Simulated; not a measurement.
# Band gap of LiTaO3 (R3c) from density functionals to GW, part 2 of 2

Wanted: a ladder of band gaps for LiTaO3 (R3c), from density functionals to G0W0.

Density functionals, hybrids and G0W0, plane waves, PAW. Known limits of the many-body steps: finite bands, screening cutoff and k mesh; no spin-orbit coupling in G0W0.

So far. Step 5 (PBE0 on the 4×4×4 mesh): Over mesh and listed points the gap is 6.174 eV, from k = (-0.150, -0.150, -0.150) to k = Γ. The least direct gap found is 6.194 eV, at k = Γ. On the 4×4×4 mesh alone the same run gives 6.194 eV, so that mesh misses an edge of PBE0: 6.194 − 6.174 = +0.020 eV. PBE0 against HSE06: 6.174 − 5.414 = +0.760 eV, with the same mesh, files and cutoff, and both edges at the same k points.

In doubt: masses and optical values from hybrid runs of this build are listed as unsure (steps 7, 8), which bears on the screening that GW takes from such a start.

## (7) G0W0@HSE06, 4×4×4 mesh, 579 empty bands, screening to 180 eV

This step: G0W0 on HSE06, plane waves, PAW.

File input.yaml:

```yaml
crystal:
  lattice:
    - [2.577, 1.4878316437, 4.5943333333]
    - [-2.577, 1.4878316437, 4.5943333333]
    - [0.0, -2.9756632874, 4.5943333333]
  atoms:
    - { symbol: Li, position: [0.2808, 0.2808, 0.2808] }
    - { symbol: Li, position: [0.7808, 0.7808, 0.7808] }
    - { symbol: Ta, position: [0.0009, 0.0009, 0.0009] }
    - { symbol: Ta, position: [0.5009, 0.5009, 0.5009] }
    - { symbol: O, position: [0.11927, 0.3637, 0.72643] }
    - { symbol: O, position: [0.72643, 0.11927, 0.3637] }
    - { symbol: O, position: [0.3637, 0.72643, 0.11927] }
    - { symbol: O, position: [0.22643, 0.8637, 0.61927] }
    - { symbol: O, position: [0.8637, 0.61927, 0.22643] }
    - { symbol: O, position: [0.61927, 0.22643, 0.8637] }
kpoints:
  mp_grid: { grid: [4, 4, 4] }
hamiltonian:
  xc: hse06
scf:
  occupations: { method: fixed }
gw:
  n_empty_bands: 579
  ecut_chi: 180.0
  qp_bands: [v3, c3]
  qp_kpoints: band_edges
  screening: { model: contour_deformation }
```

The run is started by

```
dft run input.yaml --threads 3 --pin off --max-ram 92160MiB --backend cuda --events-out ev --progress --plain --runs-dir out --devices 1 --max-vram 13GiB  # rebuilt from the run's record
```

Numbers of over 12 decimals in the logs are rounded to 6 here.

Log:

```text
GPUs: using 1 of 1 available (devices: 1).
[...]
GPU FFT provider: cuFFT
GPU libraries: cuBLAS 13.8.2, cuFFT 12.4.0, cuSOLVER 12.3.4
Crystal: 10 atoms, lattice volume = 105.692 Å³
Basis set: ecut = 420 eV, 2079 PW (Γ)
Bands: 44, of which v1, the nominal top of the filled ones, is band 34 counted from 1 (33 counted from 0)
Symmetry: 6 space group operations
[...]
k-points: 13 of 64 (time reversal used)
[...]
1    32      6.1979   -25.9264     3.9770   -21.8069  0.7806     6.0552     6.0555  root
     1    33      6.3775   -25.7404     4.0151   -21.5986  0.7780     6.2507     6.2509  root
[...]
12    34      6.2519   -25.7993     4.0209   -21.6449  0.7782     6.1181     6.1183  root
    12    35     13.4647   -13.4671    -4.7632   -18.7553  0.8134    13.9923    13.9897  root
    12    36     13.4647   -13.4671    -4.7632   -18.7553  0.8134    13.9923    13.9897  root
    12    37     13.7784   -14.6178    -4.8011   -20.0180  0.8051    14.3811    14.3775  root
[key lines of the parts left out:]
Free energy (F): -23691.021076 eV
Fermi energy:    6.559891 eV
```

Elapsed: 96 s, on 1 × NVIDIA H100 80GB HBM3 (shared by 6 runs) with 3 threads of AMD EPYC 7R13 (Zen 3), shared host; peak memory 2.6 GiB; 2.3 min of CPU time.

This step gave:

| Property | Result |
| --- | --- |
| bands summed | 613 |
| RPA ε∞ on this mesh (eigenvalues) | 3.791, 3.791, 3.813 |
| plane waves in the screening matrix | 563 |
| G0W0 gap over the corrected points | 6.055 eV |
| k of the valence top | 0, 0, 0 |
| k of the conduction bottom | 0, 0, 0 |
| starting gap on the mesh | 5.434 eV |
| Z at the valence top | 0.7806 |
| Z at the conduction bottom | 0.8270 |
| least direct G0W0 gap over the corrected points | 6.055 eV |

Over all 13 irreducible mesh points the G0W0 gap is 6.055 eV, direct, at k = Γ. The HSE06 gap of this run on the mesh is 5.434 eV. The two states that bound the G0W0 gap lie that far apart at the start, so the correction of the gap is 6.055 − 5.434 = +0.621 eV. G0W0@HSE06 against G0W0@LDA with 613 bands: 6.055 − 5.534 = +0.521 eV, with the same mesh, files and cutoffs, and both edges at the same k points.

## (8) G0W0@PBE0, 4×4×4 mesh, 579 empty bands, screening to 180 eV

This step: G0W0 on PBE0, plane waves, PAW.

input.yaml, as its differences from that of step 7:

```diff
@@ -19,3 +19,3 @@
 hamiltonian:
-  xc: hse06
+  xc: pbe0
 scf:
```

Log:

```text
GPUs: using 1 of 1 available (devices: 1).
[...]
GPU FFT provider: cuFFT
GPU libraries: cuBLAS 13.8.2, cuFFT 12.4.0, cuSOLVER 12.3.4
Crystal: 10 atoms, lattice volume = 105.692 Å³
Basis set: ecut = 420 eV, 2079 PW (Γ)
Bands: 44, of which v1, the nominal top of the filled ones, is band 34 counted from 1 (33 counted from 0)
Symmetry: 6 space group operations
[...]
k-points: 13 of 64 (time reversal used)
[...]
1    32      5.8054   -25.9309     3.8339   -22.2103  0.7925     5.9186     5.9187  root
     1    33      5.9810   -25.7459     3.8716   -22.0072  0.7901     6.1136     6.1138  root
[...]
12    34      5.8579   -25.8037     3.8772   -22.0487  0.7903     5.9800     5.9801  root
    12    35     13.8469   -13.4299    -4.6311   -18.3172  0.8247    14.1036    14.1031  root
    12    36     13.8469   -13.4299    -4.6311   -18.3172  0.8247    14.1036    14.1031  root
    12    37     14.1706   -14.5989    -4.6643   -19.5908  0.8169    14.4992    14.4983  root
[key lines of the parts left out:]
Free energy (F): -23686.857966 eV
Fermi energy:    6.169252 eV
```

Run time: 2.1 min. Hardware: 1 × NVIDIA H100 80GB HBM3 (shared by 6 runs) with 3 threads; peak memory 2.5 GiB.

Numbers from this step:

| Quantity | Value |
| --- | --- |
| bands summed | 613 |
| RPA ε∞ on this mesh (eigenvalues) | 3.587, 3.587, 3.601 |
| plane waves in the screening matrix | 563 |
| G0W0 gap over the corrected points | 6.285 eV |
| k of the valence top | 0, 0, 0 |
| k of the conduction bottom | 0, 0, 0 |
| starting gap on the mesh | 6.194 eV |
| Z at the valence top | 0.7924 |
| Z at the conduction bottom | 0.8368 |
| least direct G0W0 gap over the corrected points | 6.285 eV |

Over all 13 irreducible mesh points the G0W0 gap is 6.285 eV, direct, at k = Γ. The PBE0 gap of this run on the mesh is 6.194 eV. The two states that bound the G0W0 gap lie that far apart at the start, so the correction of the gap is 6.285 − 6.194 = +0.091 eV. G0W0@PBE0 against G0W0@HSE06 with 613 bands: 6.285 − 6.055 = +0.230 eV, with the same mesh, files and cutoffs, and both edges at the same k points.

## (9) Gap and time by level

Each gap is the least one over the points named; times are wall times on shared hosts, not benchmarks. A G0W0 time includes the run's own self-consistent start. Runs with listed points see these and the mesh alone, so an edge that moves elsewhere is missed. Rows marked * are further runs, not shown as steps, whose inputs differ from the G0W0 step on the same start in the columns given; solver thresholds can differ too.

```csv
level,mesh,"files, cutoff","bands summed, screening",points,gap (eV),valence top,conduction bottom,least direct gap (eV),time
LDA,6×6×6,"soft_2 PAW, 420 eV",-,mesh and path,3.775,"(-0.150, -0.150, -0.150)",Γ,3.796,8.1 s
LDA+SOC,6×6×6,"soft_2 PAW, 420 eV",-,mesh and listed points,3.657,"(-0.150, -0.150, -0.150)",Γ,3.682,7 s
HSE06,4×4×4,"soft_2 PAW, 420 eV",-,mesh and listed points,5.414,"(-0.150, -0.150, -0.150)",Γ,5.433,26 s
PBE0,4×4×4,"soft_2 PAW, 420 eV",-,mesh and listed points,6.174,"(-0.150, -0.150, -0.150)",Γ,6.194,27 s
G0W0@LDA*,4×4×4,"soft_2 PAW, 420 eV","129, 54 eV",all 13 irreducible mesh points,5.583,Γ,Γ,5.583,20 s
G0W0@LDA*,4×4×4,"soft_2 PAW, 420 eV","303, 108 eV",all 13 irreducible mesh points,5.462,Γ,Γ,5.462,24 s
G0W0@LDA,4×4×4,"soft_2 PAW, 420 eV","613, 180 eV",all 13 irreducible mesh points,5.534,Γ,Γ,5.534,72 s
G0W0@LDA*,2×2×2,"soft_2 PAW, 420 eV","303, 108 eV",all 4 irreducible mesh points,5.425,Γ,Γ,5.425,5.9 s
G0W0@HSE06,4×4×4,"soft_2 PAW, 420 eV","613, 180 eV",all 13 irreducible mesh points,6.055,Γ,Γ,6.055,96 s
G0W0@PBE0,4×4×4,"soft_2 PAW, 420 eV","613, 180 eV",all 13 irreducible mesh points,6.285,Γ,Γ,6.285,2.1 min
```

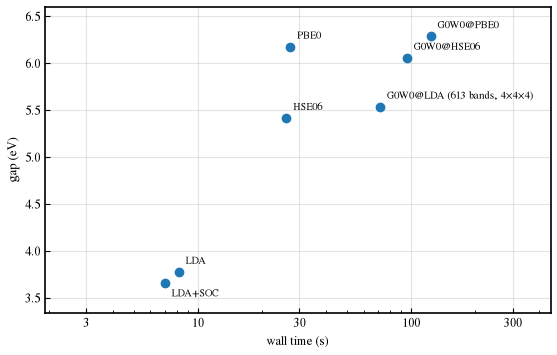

Gap against wall time for the runs shown as steps.

## (10) Outcome

| Item | Value |
| --- | --- |
| LDA, over mesh and path | 3.775 eV |
| LDA+SOC, over mesh and listed points | 3.657 eV |
| HSE06, over mesh and listed points | 5.414 eV |
| PBE0, over mesh and listed points | 6.174 eV |
| G0W0@LDA (613 bands, 4×4×4), over all 13 irreducible mesh points | 5.534 eV |
| G0W0@HSE06, over all 13 irreducible mesh points | 6.055 eV |
| G0W0@PBE0, over all 13 irreducible mesh points | 6.285 eV |
| known limits | finite bands, screening cutoff and k mesh; no spin-orbit coupling in G0W0 |

**Reading.** The rows run from 3.657 eV (LDA+SOC) to 6.285 eV (G0W0@PBE0). They differ in mesh, bands and screening cutoff of G0W0 and the points over which the gap was sought as well as in level, so only pairs that share these are like for like. LDA+SOC against LDA: 3.657 − 3.775 = −0.118 eV, with the same mesh, set of files (read in its fully relativistic form for the spin-orbit run) and cutoff, and both edges at the same k points. The spin-orbit run sees mesh and listed points alone, so its gap is an upper bound: the coupling can move an edge off these points, the more so as this crystal has no centre of inversion, and the change over the zone, its sign included where it is small, is not known. PBE0 against HSE06: 6.174 − 5.414 = +0.760 eV, with the same mesh, files and cutoff, and both edges at the same k points. G0W0@HSE06 against G0W0@LDA with 613 bands: 6.055 − 5.534 = +0.521 eV, with the same mesh, files and cutoffs, and both edges at the same k points. G0W0@PBE0 against G0W0@HSE06 with 613 bands: 6.285 − 6.055 = +0.230 eV, with the same mesh, files and cutoffs, and both edges at the same k points. G0W0@LDA (613 bands, 4×4×4) moves the gap of its own start on the mesh by 5.534 − 3.795 = +1.739 eV, between the same two levels. Over mesh and path, LDA puts the valence top at k = (-0.150, -0.150, -0.150), where no G0W0 correction was computed. The G0W0 gap over the whole zone is therefore not known from this run; at its settings it can only be equal to or under the 5.534 eV found, and no correction is carried over from another point. For the start itself the gap is 3.775 eV over mesh and path and 3.795 eV on the mesh of the G0W0 run, in runs that differ in mesh (6×6×6 and 4×4×4). G0W0@HSE06 moves the gap of its own start on the mesh by 6.055 − 5.434 = +0.621 eV, between the same two levels. Over mesh and listed points, HSE06 puts the valence top at k = (-0.150, -0.150, -0.150), where no G0W0 correction was computed. The G0W0 gap over the whole zone is therefore not known from this run; at its settings it can only be equal to or under the 6.055 eV found, and no correction is carried over from another point. For the start itself the gap is 5.414 eV over mesh and listed points and 5.434 eV on the mesh of the G0W0 run. G0W0@PBE0 moves the gap of its own start on the mesh by 6.285 − 6.194 = +0.091 eV, between the same two levels. Over mesh and listed points, PBE0 puts the valence top at k = (-0.150, -0.150, -0.150), where no G0W0 correction was computed. The G0W0 gap over the whole zone is therefore not known from this run; at its settings it can only be equal to or under the 6.285 eV found, and no correction is carried over from another point. For the start itself the gap is 6.174 eV over mesh and listed points and 6.194 eV on the mesh of the G0W0 run. What spin-orbit coupling does to the G0W0 levels was not computed, so no sum with the G0W0 gap is formed. For G0W0@LDA: from 129 bands and 54 eV to 613 bands and 180 eV the gap moves by 5.534 − 5.583 = −0.049 eV (rung by rung 5.583, 5.462, 5.534 eV); bands and screening cutoff rise together, so their parts are not told apart. The gap turns back along the series (5.583, 5.462, 5.534 eV), so no line is drawn and the limit is not known. The other G0W0 rows are shown at one basis each (613 bands), so their distance from the limit is not known here. With the 2×2×2 mesh in place of the 4×4×4 mesh and all else as in the G0W0@LDA row with 303 bands, the gap differs by 5.425 − 5.462 = −0.037 eV, and that of the start by 3.766 − 3.795 = −0.029 eV. The G0W0 runs are scalar-relativistic. G0W0@LDA runs of this series with other atomic data on the same mesh, not shown as steps, give 5.600 eV (hard PAW, 930 eV, 907 bands, screening to 234 eV); where bands and cutoffs differ too, the part of the files is not isolated.

[Paths, hosts, dates, memory and timing lines, banners, echoed tables and standing remarks are left out of the program output.]

[Logs are printed without paths, hosts, clocks, repeated set-up lines and the standing remarks that a program may print on its own settings, such as how far it seeks lower states.]

[Runs of the session that timed out or met a known fault of the program may be left out.]

[Cells called generated may have been cut or substituted from an entry of the Crystallography Open Database or the Materials Project.]

[Hosts, paths, dates, database ids (printed as entryN), source tags and the programs' standing remarks are cut or masked in the printed files.]

[Where an RPA ε∞ is given, it is that of the G0W0 mesh and is not shown converged in it. Names of k-points follow the symmetry that the program found, which can be lower than the space group named. Band edges on a path are those of the sampled points; other points can move an edge, and change direct to indirect where valleys lie close.]

[Hybrid gaps are those of their k-mesh and are not shown converged in it.]
